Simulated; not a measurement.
# Single-point calculation of NbN

System: NbN (I4/mmm, 2 atoms in the cell).
Method: DFT PBE, scalar-relativistic, plane waves, PAW, no spin polarisation.

The structure derives from an entry of the Crystallography Open Database.

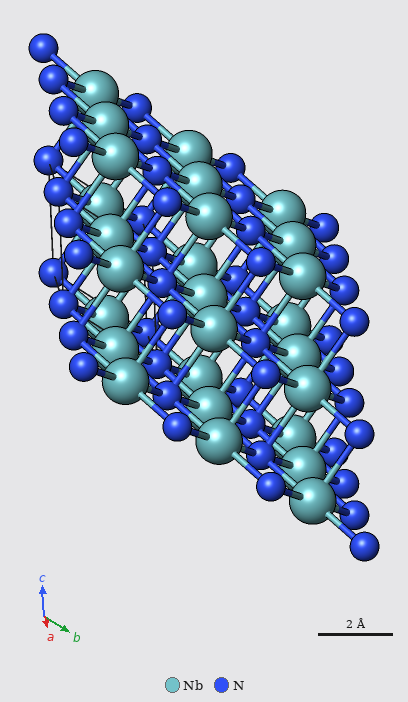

Figure 1. The input geometry (ball-and-stick view of the reduced cell, repeated 3 × 3 × 2, seen at an oblique angle). Near neighbours in the crystal (not all of them lie inside the picture): Nb has 6 N at 2.19 to 2.25 Å; N has 6 Nb at 2.19 to 2.25 Å.

Input
```yaml
crystal:
  lattice:
    - [0.0, 2.1911147558, 2.2504939657]
    - [2.1911147558, 0.0, 2.2504939657]
    - [2.1911147558, 2.1911147558, 0.0]
  atoms:
    - { symbol: Nb, position: [0.5, 0.5, 0.5] }
    - { symbol: "N", position: [0.0, 0.0, 0.0] }
basis:
  ecutwfc: 520.0
kpoints:
  mp_grid: { grid: [20, 20, 20] }
hamiltonian:
  xc: pbe
scf:
  occupations: { method: gaussian, width: 0.15 }
output:
  forces: true
  stress: true
  eigenvalues: true
  write_density: true
  write_potential: true
  elf: true
  volumetric_format: npy
```

Machine: 1 thread of AMD EPYC (Zen 5), 64 GiB of memory available, shared host.

Run as:
```bash
dft run input.yaml --threads 1 --pin off --max-ram 2048MiB --backend cpu --events-out ev --progress --plain --runs-dir out
```

What the program printed
```
Engine: dft, x86_64-unknown-linux-gnu
Pseudopotentials: kind: paw
Pseudopotential: Nb, paw, valence charge 13, recommended cutoff 420 eV (normal), Nb.paw
Pseudopotential: N, paw, valence charge 5, recommended cutoff 420 eV (normal), N.paw
Functional definition: PBE
  parameter kappa = 0.804
  parameter beta = 0.06672455060314922
  exchange = pbe_x(kappa = kappa, mu = beta*pi^2/3)
  correlation = pbe_c(beta = beta)
Crystal: 2 atoms, lattice volume = 21.609 Å³
Basis set: ecut = 520 eV, 561 PW (Γ), exchange–correlation on 48×48×48 points (8 copies of the dense FFT grid, shifted against one another)
Bands: 13, of which v1, the nominal top of the filled ones, is band 9 counted from 1 (8 counted from 0)
Symmetry: 16 space group operations
Space group: I4/mmm (ITA 139), of the structure as read, at distance tolerance 2.8e-5 Å
k-points: 641 of 8000
Non-local potential: Nb, projectors of the file, l = 0: 3, l = 1: 2, l = 2: 2, l = 3: 1
Non-local potential: N, projectors of the file, l = 0: 2, l = 1: 2, l = 2: 1
PAW form: soft (Blöchl's): semilocal exchange-correlation on the pseudo side does not see the compensation charge
PAW one-centre angular grid: Nb, 590 points (default); XC on 64 Gauss nodes
PAW one-centre angular grid: N, 110 points (default); XC on 64 Gauss nodes
Initial density: superposition of atomic densities (neutral atoms: chi_scale 0, normalization atom), corrected by the library's trained network
Initial wavefunctions: pseudopotential atomic-orbital guess
Functional: x = pbe(κ = 0.804, μ = 0.2195149727645171), c = pbe(β = 0.06672455060314922)
SCF iter   1: F=—  HF=-4938.205517 eV  |F-HF|=—  |Δ(HF+E_count)|=         —  Δρ=2.28e-3  dr2=4.50e-4  ethr=1.77e-3  ⟨swp⟩=5.1  Hψ=98285  notcnv=0  defer=10
automatic band count: the SCF goes on with 17 bands, as 13 were too few: the levels above may hold too much charge
preconditioner: auto → none  [metal: Δε(μ)=0.005 eV  Ē_g=14.803 eV  σ=0.150 eV  W_gap=0.02  n_scr=8 (ndim 8)  ℏωp=25.3 eV  f_vac=0.000  D(μ)=0.96/eV (n_scr^D=10)  sad-step TF]
SCF iter   2: F=—  HF=-4938.205553 eV  |F-HF|=—  |Δ(HF+E_count)|=   3.65e-5  Δρ=1.29e-3  dr2=1.66e-4  ethr=2.50e-6  ⟨swp⟩=2.5  Hψ=20484  notcnv=0  defer=10
SCF iter   3: F=—  HF=-4938.205632 eV  |F-HF|=—  |Δ(HF+E_count)|=   7.91e-5  Δρ=1.51e-4  dr2=3.82e-6  ethr=9.22e-7  ⟨swp⟩=2.7  Hψ=12481  notcnv=0  defer=10
SCF iter   4: F=—  HF=-4938.205634 eV  |F-HF|=—  |Δ(HF+E_count)|=   1.26e-6  Δρ=3.06e-5  dr2=4.62e-8  ethr=2.12e-8  ⟨swp⟩=2.4  Hψ=14142  notcnv=0  defer=10
iter 5 did not close the SCF: its close was put off for the readings that it lacked (scf_convergence_deferred on its scf_iter line)
SCF iter   5: F=-4938.205634 eV  HF=-4938.205634 eV  |F-HF|=1.31e-9  |Δ(HF+E_count)|=   1.21e-7  Δρ=5.58e-6  dr2=2.40e-9  ethr=2.56e-10  ⟨swp⟩=2.2  Hψ=12519  notcnv=0  defer=10
SCF iter   6: F=-4938.205634 eV  HF=-4938.205634 eV  |F-HF|=1.93e-10  |Δ(HF+E_count)|=   2.20e-9  Δρ=1.44e-6  dr2=2.61e-10  ethr=1.33e-11  ⟨swp⟩=7.1  Hψ=57972  notcnv=0
SCF 1 converged in 6 iterations: F = -4938.205634 eV  dr2 = 2.61e-10
  greatest PAW one-centre occupation: 0.998 electrons in one spin orbital (limit 2), on the Nb atom at site 0 (counted from 0), in its partial waves of l = 0
```

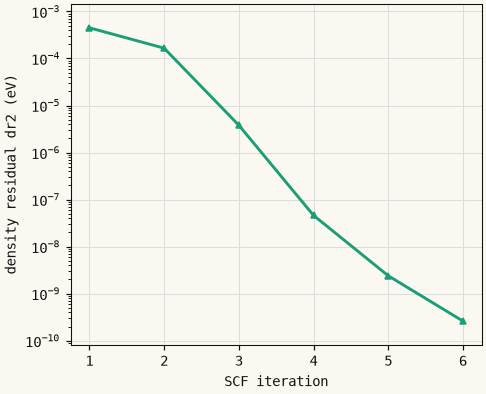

Figure 2. Convergence of the self-consistent field: density residual dr2 against the SCF iteration. The residual falls at every step.

```
SCF converged after 6 iterations
Free energy (F): -4938.205634 eV
Harris-Foulkes:  -4938.205634 eV  (|F-HF|=1.93e-10)
Internal energy: -4938.194880 eV  (E = F + TS)
E sigma→0 (E₀):  -4938.200257 eV
Entropy (-TS):   -0.010754 eV (-5.377 meV/atom)
Fermi energy:    20.157743 eV
--- Per-component energies (eV) ---
  E_band       = -16.895941
  E_kinetic    = 527.493343
  E_local      = -736.222244  (includes V_loc(G=0)·N_el)
  E_nonlocal   = 163.832995
  E_hartree    = 222.429723
  E_xc         = -236.931559
  E_vxc        = -291.212269  (∫ρ·V_xc dr)
  E_paw        = -3200.025431  (= ΣΔE_a)
  E_vpaw       = -125.646920  (= ΣTr[D̂ρ^β])
  E_aug_tail   = 0.000013  (compensation charges beyond the density's cutoff)
  E_ewald      = -1678.771719
  E_smearing   = -0.010754  (= −TS)
  E_closure    = 0.000000  (closes the sum)
  Σ components = -4938.205634   (vs F -4938.205634, Δ=0.00e0)
--- Forces (eV/Å), atoms counted from 1 ---
  atom   1  Nb     0.00000000     0.00000000    -0.00000000
  atom   2  N     -0.00000000    -0.00000000     0.00000000
  max |Σ_I F_I| component: 1.89e-29 eV/Å
--- Stress (GPa, compression-positive) ---
        4.807014       0.000000       0.000000
        0.000000       4.807014       0.000000
        0.000000       0.000000      -8.140033
  P = ⅓ Tr σ = 0.4913 GPa (4.913 kbar)
--- Band table (eV; the first three rows and the last of 641) ---
  k-point 0: bands = ["-36.2201", "-11.9059", "-11.9031", "-11.9031", "2.6735", "16.8116", "16.9205", "16.9205", "18.0190", "18.3137", "18.3137", "19.8215", "20.1852", "23.2973", "29.5604", "42.3121", "42.3121"]
  k-point 1: bands = ["-36.2171", "-11.9303", "-11.9076", "-11.9047", "2.7266", "16.5322", "16.6315", "16.6833", "18.1652", "18.4022", "18.4567", "20.0787", "20.4508", "23.4508", "29.7222", "41.7563", "42.0349"]
  k-point 2: bands = ["-36.2083", "-12.0059", "-11.9153", "-11.9095", "2.8815", "15.8723", "16.0835", "16.1591", "18.4345", "18.6100", "18.7299", "20.7204", "21.1135", "23.8705", "30.1798", "40.5573", "41.2441"]
  k-point 640: bands = ["-36.0637", "-12.7126", "-12.1949", "-12.1949", "3.3785", "14.2825", "15.2672", "16.2880", "16.2880", "21.7119", "22.8690", "22.8690", "23.9330", "29.5422", "29.5653", "36.3019", "36.3019"]
```

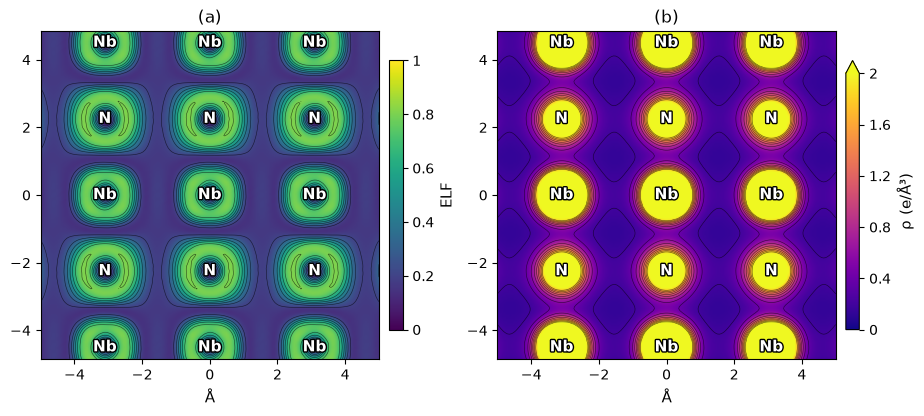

Figure 3. (a) ELF; (b) valence charge density (pseudo) on the (100) plane of the conventional cell. Atoms in the plane: Nb and N. Nb–N (2.25 Å): the density is about 0.49 e/Å³ at the midpoint; the ELF is about 0.15 at the midpoint (a polar contact without a shared pair, in a metal). Away from the nuclei the density in this plane falls to 0.14 e/Å³ at its lowest. The strong features right at Nb lie inside the PAW spheres (semicore, d or f shells) and say nothing about bonding. The fields are those of the smooth PAW valence density.

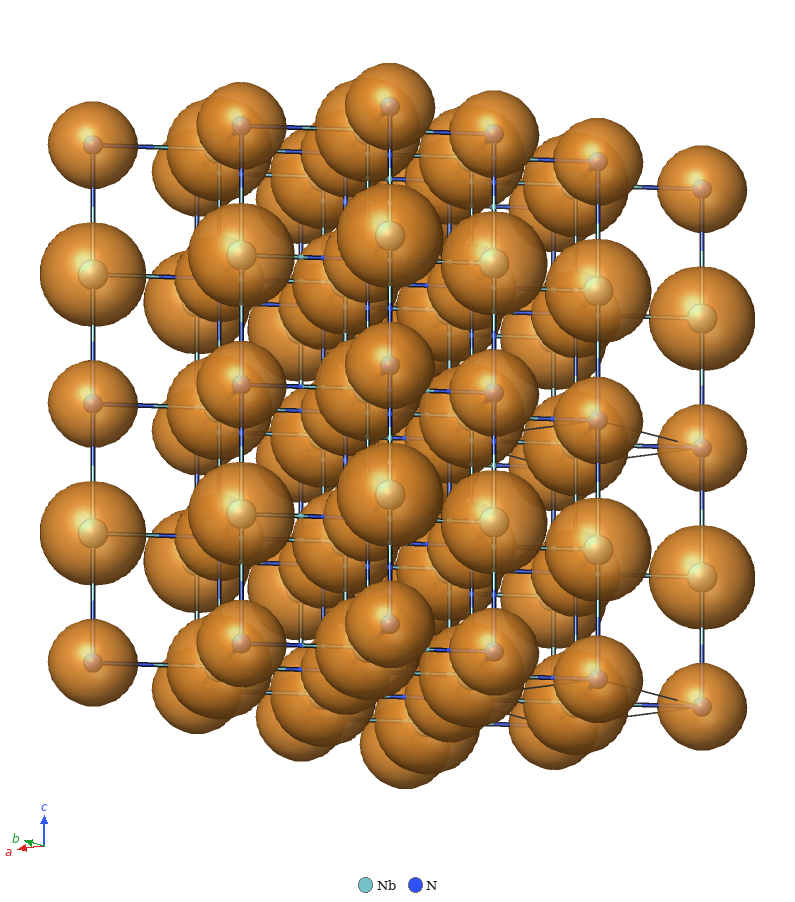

Figure 4. Isosurface of the valence electron density at 1 e/Å³ (orange), seen at an oblique angle. Sticks mark near contacts. The outline is the cell set on symmetry axes. At this value the density breaks into separate islands; it holds about 65 % of the electrons treated as valence (semicore included). It is pinched off along the Nb–N (2.19 Å) and Nb–N (2.25 Å) contacts. On the grid the lowest density along these lines, outside the cores, is 0.55 e/Å³ (Nb–N, 2.19 Å) and 0.48 e/Å³ (Nb–N, 2.25 Å).

Results in brief

- outcome: converged
- space group (tolerance 0.01 Å): I4/mmm (139)
- electrons treated: 18
- free energy: −4938.2056 eV
- Fermi energy: 20.158 eV
- gap on the k-point mesh: none (metallic)
- pressure: 0.49 GPa
- largest force (length of the vector): under 0.001 eV/Å
- wall time: 7.8 s
- peak memory: 0.59 GiB
